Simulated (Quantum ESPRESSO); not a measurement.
# NbC (Fm-3m): coupling and resistivity with EPW, part 4 of 5

How strongly do phonons scatter the electrons of NbC (Fm-3m), and how dense must the meshes be?

Quantum ESPRESSO 7.5; DFT PBE, scalar-relativistic, plane waves, PseudoDojo 0.4.1 norm-conserving pseudopotentials.

So far, coupling constant λ: step 8 (coupling and Tc: fine k 16×16×16, q 8×8×8, width 0.15 eV, window 0.61 eV) 1.24; step 10 (coupling and Tc, input with a fault, fine q mesh 10×10×10, fine mesh 10×10×10) 4.41. Also resistivity at 300 K (μΩ cm): step 9 (resistivity: fine k 20×20×20, q 10×10×10, adaptive width …) 30.6.

## 11. Resistivity: fine k 26×26×26, q 13×13×13, adaptive width, window 0.32 eV

At these temperatures only states within a few k_B T of the Fermi level carry current, so the mesh must be dense; it is refined.

bte-2.in reads:

```
--
 &inputepw
    prefix='x',
    outdir='./tmp',
    dvscf_dir='./save',
    elph=.true.,
    etf_mem=1,
    nbndsub=10,
    bands_skipped='exclude_bands = 1-4',
    use_ws=.true.,
    vme='wannier',
    asr_typ='crystal',
    nk1=9,
    nk2=9,
    nk3=9,
    nq1=3,
    nq2=3,
    nq3=3,
    amass(1)=92.9064,
    amass(2)=12.011,
    epwwrite=.false.,
    epwread=.true.,
    wannierize=.false.,
    nkf1=26,
    nkf2=26,
    nkf3=26,
    nqf1=13,
    nqf2=13,
    nqf3=13,
    mp_mesh_k=.true.,
    scattering=.true.,
    iterative_bte=.true.,
    epmatkqread=.false.,
    assume_metal=.true.,
    int_mob=.false.,
    carrier=.false.,
    ngaussw=-99,
    mob_maxiter=200,
    broyden_beta=0.7,
    fsthick=0.32,
    degaussw=0.0,
    nstemp=6,
    temps=150 200 273 300 400 500,
    restart=.false.,
    selecqread=.false.,
 /
```

Launch:

```
OMP_NUM_THREADS=1 mpirun -n 8 epw.x -nk 8 -in bte-2.in > bte-2.out
```

The log of the run:

```text
[the first part of the log is left out]
     =============================================================================================
     Start solving iterative Boltzmann Transport Equation
     =============================================================================================
     Iteration number:         1
     =============================================================================================
       Temp     Fermi        DOS        Population SR                 Conductivity
        [K]      [eV]    [states/Ry] [carriers per cell]               [Ohm.cm]^-1
     =============================================================================================
      150.000  18.7501   0.10581E+02  -0.69389E-17    0.816895E+05    0.125441E-12    0.673035E-13
                                      -0.12698E-14   -0.108681E-13    0.816895E+05   -0.877041E-12
                                      -0.19585E-14    0.654703E-14   -0.483433E-12    0.816895E+05
      200.000  18.7512   0.17446E+02  -0.43021E-15    0.668012E+05   -0.335208E-13   -0.329971E-13
                                      -0.14502E-14   -0.327352E-13    0.668012E+05    0.104334E-11
                                       0.92721E-15   -0.127274E-12    0.703937E-12    0.668012E+05
      273.000  18.7525   0.18670E+02   0.22204E-15    0.511275E+05   -0.400678E-13    0.301164E-13
                                       0.28796E-14   -0.150582E-13    0.511275E+05   -0.104753E-13
                                       0.75634E-15   -0.348302E-13    0.102657E-12    0.511275E+05
      300.000  18.7530   0.16738E+02  -0.22204E-15    0.467321E+05   -0.339136E-13    0.153201E-13
                                      -0.18874E-14   -0.340446E-13    0.467321E+05    0.241193E-12
                                      -0.57246E-15    0.707080E-14    0.491944E-12    0.467321E+05
      400.000  18.7541   0.11941E+02  -0.11102E-15    0.349259E+05   -0.274975E-13    0.130941E-13
                                       0.69389E-15    0.121775E-13    0.349259E+05   -0.858971E-13
                                       0.39638E-15   -0.159748E-13   -0.190912E-12    0.349259E+05
      500.000  18.7548   0.11834E+02   0.00000E+00    0.276095E+05   -0.261881E-15   -0.183317E-13
                                      -0.25327E-15   -0.119156E-13    0.276095E+05   -0.576139E-13
                                      -0.23245E-15   -0.576139E-14    0.838020E-14    0.276095E+05
                                                      0.816895E+05    Max error
     [...]
     Iteration number:        16
     =============================================================================================
       Temp     Fermi        DOS        Population SR                 Conductivity
        [K]      [eV]    [states/Ry] [carriers per cell]               [Ohm.cm]^-1
     =============================================================================================
      150.000  18.7501   0.10581E+02  -0.44409E-15    0.855966E+05    0.690712E-13   -0.137946E-12
                                       0.35076E-14    0.686784E-13    0.855966E+05    0.104883E-12
                                      -0.28432E-14   -0.688093E-13   -0.350135E-12    0.855966E+05
      200.000  18.7512   0.17446E+02   0.44409E-15    0.702719E+05   -0.483171E-13    0.635062E-13
                                       0.18631E-14    0.258608E-13    0.702719E+05    0.458685E-12
                                      -0.17165E-14   -0.366634E-14    0.751927E-12    0.702719E+05
      273.000  18.7525   0.18670E+02   0.22204E-15    0.539847E+05   -0.798738E-13    0.112609E-13
                                      -0.21858E-15   -0.528346E-13    0.539847E+05    0.462221E-13
                                       0.19976E-14   -0.346993E-14    0.234547E-12    0.539847E+05
      300.000  18.7530   0.16738E+02   0.00000E+00    0.493904E+05   -0.654703E-14   -0.117847E-13
                                       0.18006E-14    0.582686E-14    0.493904E+05    0.165771E-12
                                       0.14730E-14    0.132905E-13    0.316025E-12    0.493904E+05
      400.000  18.7541   0.11941E+02   0.55511E-16    0.369995E+05    0.143380E-13   -0.224563E-13
                                      -0.53083E-15   -0.234384E-13    0.369995E+05   -0.309937E-12
                                      -0.31225E-16    0.446508E-13   -0.108943E-12    0.369995E+05
      500.000  18.7548   0.11834E+02  -0.11102E-15    0.292855E+05   -0.261881E-15   -0.157129E-14
                                       0.66787E-15    0.720174E-15    0.292855E+05    0.183317E-12
                                      -0.65919E-16    0.523763E-15    0.209505E-12    0.292855E+05
                                                      0.665998E-06    Max error
```

Run time: 4.8 min. Hardware: 8 MPI ranks of Arm Neoverse V2, shared host.

Numbers from this step:

```yaml
iterations: 16
resistivity_at_300_k: 20.25 μΩ cm
```

Resistivity, by row:

| T (K) | rho_xx (μΩ cm) | rho_yy | rho_zz | relaxation-time approximation, mean of the axes (μΩ cm) |
| --- | --- | --- | --- | --- |
| 150 | 11.68 | 11.68 | 11.68 | 9.834 |
| 200 | 14.23 | 14.23 | 14.23 | 11.9 |
| 273 | 18.52 | 18.52 | 18.52 | 15.41 |
| 300 | 20.25 | 20.25 | 20.25 | 16.83 |
| 400 | 27.03 | 27.03 | 27.03 | 22.41 |
| 500 | 34.15 | 34.15 | 34.15 | 28.3 |

ρ(300 K) = 20.2 μΩ cm, against 30.6 before (-34 %); the relaxation-time start gave 16.8. The largest adaptive width printed is 0.29 eV, against a window of 0.32 eV outside which no state is counted.

## 12. Resistivity: fine k 32×32×32, q 16×16×16, adaptive width, window 0.32 eV

At these temperatures only states within a few k_B T of the Fermi level carry current, so the mesh must be dense; it is refined.

bte-3.in, as its differences from bte-2.in of step 11:

```diff
@@ -23,8 +23,8 @@
     wannierize=.false.,
-    nkf1=26,
-    nkf2=26,
-    nkf3=26,
-    nqf1=13,
-    nqf2=13,
-    nqf3=13,
+    nkf1=32,
+    nkf2=32,
+    nkf3=32,
+    nqf1=16,
+    nqf2=16,
+    nqf3=16,
     mp_mesh_k=.true.,
```

Launch:

```
OMP_NUM_THREADS=1 mpirun -n 8 epw.x -nk 8 -in bte-3.in > bte-3.out
```

The log of the run:

```text
[the first part of the log is left out]
     =============================================================================================
     Start solving iterative Boltzmann Transport Equation
     =============================================================================================
     Iteration number:         1
     =============================================================================================
       Temp     Fermi        DOS        Population SR                 Conductivity
        [K]      [eV]    [states/Ry] [carriers per cell]               [Ohm.cm]^-1
     =============================================================================================
      150.000  18.7738   0.38528E+01   0.00000E+00    0.770643E+05    0.669925E-13    0.662546E-13
                                       0.22204E-15   -0.335208E-13    0.770643E+05    0.513287E-13
                                      -0.56188E-15   -0.648685E-15   -0.141972E-12    0.770643E+05
      200.000  18.7726   0.16012E+01   0.00000E+00    0.636159E+05    0.209505E-13   -0.812608E-14
                                       0.44409E-15    0.209505E-13    0.636159E+05    0.607892E-13
                                       0.48227E-15    0.717562E-13   -0.345683E-12    0.636159E+05
      273.000  18.7702   0.23395E+00   0.00000E+00    0.481564E+05   -0.146654E-13    0.316661E-13
                                       0.11172E-14    0.955867E-14    0.481564E+05   -0.234777E-12
                                       0.90169E-15   -0.743875E-13   -0.291998E-12    0.481564E+05
      300.000  18.7692   0.22306E+00   0.44409E-15    0.438302E+05    0.335208E-13    0.256381E-13
                                      -0.22204E-15   -0.251406E-13    0.438302E+05    0.607565E-13
                                       0.15816E-14    0.170042E-13    0.471386E-13    0.438302E+05
      400.000  18.7660   0.31378E+01   0.11102E-15    0.325319E+05    0.366634E-13    0.729618E-14
                                       0.11102E-15   -0.628515E-14    0.325319E+05   -0.309020E-13
                                       0.19348E-15    0.520855E-14    0.117847E-12    0.325319E+05
      500.000  18.7634   0.96218E+01   0.27756E-16    0.258358E+05   -0.209505E-14    0.182945E-13
                                       0.58287E-15    0.167604E-13    0.258358E+05   -0.722793E-13
                                      -0.84113E-16   -0.304635E-16   -0.817070E-13    0.258358E+05
                                                      0.770643E+05    Max error
     [...]
     Iteration number:        16
     =============================================================================================
       Temp     Fermi        DOS        Population SR                 Conductivity
        [K]      [eV]    [states/Ry] [carriers per cell]               [Ohm.cm]^-1
     =============================================================================================
      150.000  18.7738   0.38528E+01   0.13878E-16    0.808250E+05    0.100530E-12    0.378403E-13
                                       0.44409E-14   -0.335208E-13    0.808250E+05   -0.251406E-12
                                      -0.26505E-14   -0.692629E-13   -0.248787E-12    0.808250E+05
      200.000  18.7726   0.16012E+01   0.44409E-15    0.670006E+05    0.377109E-13    0.497495E-13
                                      -0.88818E-15    0.335290E-13    0.670006E+05    0.234056E-12
                                      -0.75463E-15   -0.240939E-13    0.153462E-12    0.670006E+05
      273.000  18.7702   0.23395E+00   0.00000E+00    0.509085E+05    0.377109E-13   -0.309237E-13
                                      -0.66613E-15    0.147963E-13    0.509085E+05   -0.125703E-13
                                      -0.27797E-15    0.243402E-13   -0.916585E-13    0.509085E+05
      300.000  18.7692   0.22306E+00  -0.22204E-15    0.463752E+05   -0.188555E-13   -0.447840E-14
                                      -0.61062E-15   -0.188555E-13    0.463752E+05    0.272357E-13
                                      -0.14438E-14   -0.138993E-13   -0.235169E-12    0.463752E+05
      400.000  18.7660   0.31378E+01   0.00000E+00    0.344845E+05    0.408535E-13   -0.136544E-13
                                      -0.22204E-15    0.523763E-14    0.344845E+05    0.214743E-13
                                       0.44324E-15   -0.126007E-13   -0.125179E-12    0.344845E+05
      500.000  18.7634   0.96218E+01   0.11102E-15    0.274071E+05    0.120465E-13    0.939048E-14
                                       0.00000E+00    0.576139E-14    0.274071E+05    0.717555E-13
                                       0.26875E-16   -0.474554E-14   -0.109990E-13    0.274071E+05
                                                      0.937725E-06    Max error
```

Run time: 9.7 min. Hardware: 8 MPI ranks; 78 min of CPU time.

This step gave:

```
resistivity at 300 K : 21.56 μΩ cm
```

Resistivity, by row:

| T (K) | rho_xx (μΩ cm) | rho_yy | rho_zz | relaxation-time approximation, mean of the axes (μΩ cm) |
| --- | --- | --- | --- | --- |
| 150 | 12.37 | 12.37 | 12.37 | 10.49 |
| 200 | 14.93 | 14.93 | 14.93 | 12.55 |
| 273 | 19.64 | 19.64 | 19.64 | 16.4 |
| 300 | 21.56 | 21.56 | 21.56 | 17.98 |
| 400 | 29 | 29 | 29 | 24.11 |
| 500 | 36.49 | 36.49 | 36.49 | 30.32 |

ρ(300 K) = 21.6 μΩ cm, against 20.2 before (+7 %); the relaxation-time start gave 18.0. The largest adaptive width printed is 0.44 eV, against a window of 0.32 eV outside which no state is counted.

## 13. Coupling and Tc: fine k 26×26×26, q 13×13×13, width 0.05 eV, window 0.3 eV

The sum is repeated with other meshes, delta width and window to test it.

a2f-3.in reads:

```
--
 &inputepw
    prefix='x',
    outdir='./tmp',
    dvscf_dir='./save',
    elph=.true.,
    etf_mem=1,
    nbndsub=10,
    bands_skipped='exclude_bands = 1-4',
    use_ws=.true.,
    vme='wannier',
    asr_typ='crystal',
    nk1=9,
    nk2=9,
    nk3=9,
    nq1=3,
    nq2=3,
    nq3=3,
    amass(1)=92.9064,
    amass(2)=12.011,
    epwwrite=.false.,
    epwread=.true.,
    wannierize=.false.,
    nkf1=26,
    nkf2=26,
    nkf3=26,
    nqf1=13,
    nqf2=13,
    nqf3=13,
    mp_mesh_k=.true.,
    ephwrite=.true.,
    eliashberg=.true.,
    liso=.true.,
    limag=.true.,
    tc_linear=.true.,
    tc_linear_solver='lapack',
    fsthick=0.3,
    degaussw=0.05,
    degaussq=0.5,
    nqstep=500,
    muc=0.13,
    wscut=0.3,
    nsiter=500,
    nstemp=7,
    temps=0.5 1.0 2.0 4.0 8.0 16.0 32.0,
 /
```

Launch:

```
OMP_NUM_THREADS=1 mpirun -n 8 epw.x -nk 8 -in a2f-3.in > a2f-3.out
```

The log of the run:

```text
[the first part of the log is left out]
            Electron smearing (eV) =    0.500000000000000D-01
                 Fermi window (eV) =    0.300000000000000D+00
     Finish writing .ephmat files
     ===================================================================
     Memory usage:  VmHWM =        80Mb
                   VmPeak =       555Mb
     ===================================================================
     Finish writing dos file x.dos
     Finish writing phdos files x.phdos and x.phdos_proj
     ===================================================================
     Solve isotropic Eliashberg equations
     ===================================================================
     Finish reading freq file
                  Fermi level (eV) =     1.8749812569E+01
     DOS(states/spin/eV/Unit Cell) =     4.7388555746E-01
            Electron smearing (eV) =     5.0000000000E-02
                 Fermi window (eV) =     3.0000000000E-01
     Nr irreducible k-points within the Fermi shell =       110 out of       511
           3 bands within the Fermi window
     Finish reading egnv file
     Max nr of q-points =       485
     Finish reading ikmap files
     Start reading .ephmat files
     Finish reading .ephmat files
     a2f file is not found to estimate initial gap: calculating a2f files
     Finish reading a2f file
     Electron-phonon coupling strength =    1.0809185
     Estimated Tc using McMillan expression =  20.4300 K for muc =   0.1300
     Estimated Tc using Allen-Dynes modified McMillan expression =  21.9202 K
     Estimated Tc using SISSO machine learning model =  22.6343 K
     Estimated w_log =  25.8763 meV
     Estimated BCS superconducting gap using McMillan Tc =   3.0985 meV
     WARNING WARNING WARNING
     The code may crash since tempsmax =   32.000 K is larger than McMillan Tc =    20.430 K
     Start: Solving (isotropic) linearized Eliashberg equation with solver = lapack
     For the first Temp.    0.50  K
       Total number of frequency points nsiw(     1) =   1108
       Cutoff frequency wscut =     0.3001
     Superconducting transition temp. Tc is the one which has Max. eigenvalue close to 1
      -----------------------------------------------------------------
             Temp.       Max.         nsiw     wscut    Nr. of iters
             (K)       eigenvalue    (itemp)   (eV)      to Converge
      -----------------------------------------------------------------
             0.50      4.5305617     1108      0.3001        1
             1.00      3.8819454      554      0.3002        1
             2.00      3.2367411      277      0.3005        1
             4.00      2.5965421      139      0.3021        1
             8.00      1.9637628       69      0.3010        1
            16.00      1.3416281       35      0.3075        1
            32.00      0.7461298       17      0.3032        1
      -----------------------------------------------------------------
     Finish: Solving (isotropic) linearized Eliashberg equation
```

Run time: 5.2 min. Hardware: 8 MPI ranks; 41 min of CPU time.

This step gave:

```
coupling constant λ                  : 1.081
log mean phonon energy ħω_log        : 25.88 meV
density of states at the Fermi level : 0.4739 states/eV a spin and cell
Fermi level on the fine mesh         : 18.75 eV
```

The a2F has structure finer than the step of the table below, so its rows give means over 5 meV, whole bins alone (the curve runs from 0.18 to 89.7 meV). Peaks (meV: height): 17.5: 0.949, 24.0: 1.07, 28.3: 0.391, 66.6: 0.769, 71.6: 0.834.

The a2F by phonon energy; means over each step:

| phonon energy (meV) | a2F |
| --- | --- |
| 5 | 2.7e-4 |
| 10 | 0.00898 |
| 15 | 0.467 |
| 20 | 0.532 |
| 25 | 0.523 |
| 30 | 0.224 |
| 35 | 1.4e-5 |
| 40 | 0 |
| 45 | 0 |
| 50 | 0 |
| 55 | 0 |
| 60 | 0.00314 |
| 65 | 0.471 |
| 70 | 0.653 |
| 75 | 0.381 |
| 80 | 0.0582 |
| 85 | 2.3e-4 |

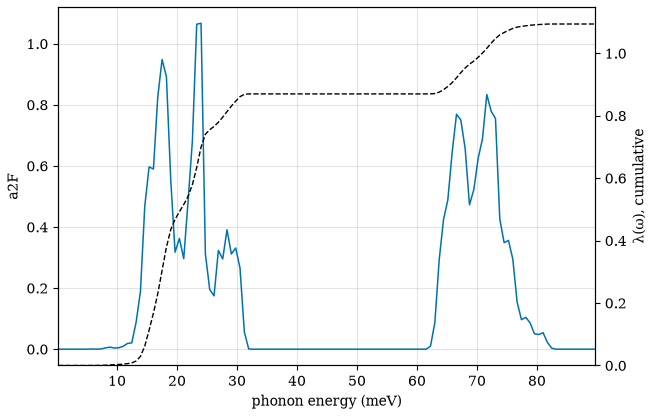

A2F against phonon energy. The dashed line is the running λ.

λ = 1.08 and ħω_log = 25.9 meV, against 1.24 and 28.3 with fine k 16×16×16, q 8×8×8, width 0.15 eV (-13 % in λ). The eigenvalue passes 1 near 24 K.

[end of part 4 of 5]

[The logs of pw.x and epw.x are selected lines.]

[Logs are printed without paths, hosts, clocks, repeated set-up lines and the standing remarks that a program may print on its own settings, such as how far it seeks lower states.]

[Hosts, paths, dates, database ids (printed as entryN), source tags and the programs' standing remarks are cut or masked in the printed files.]
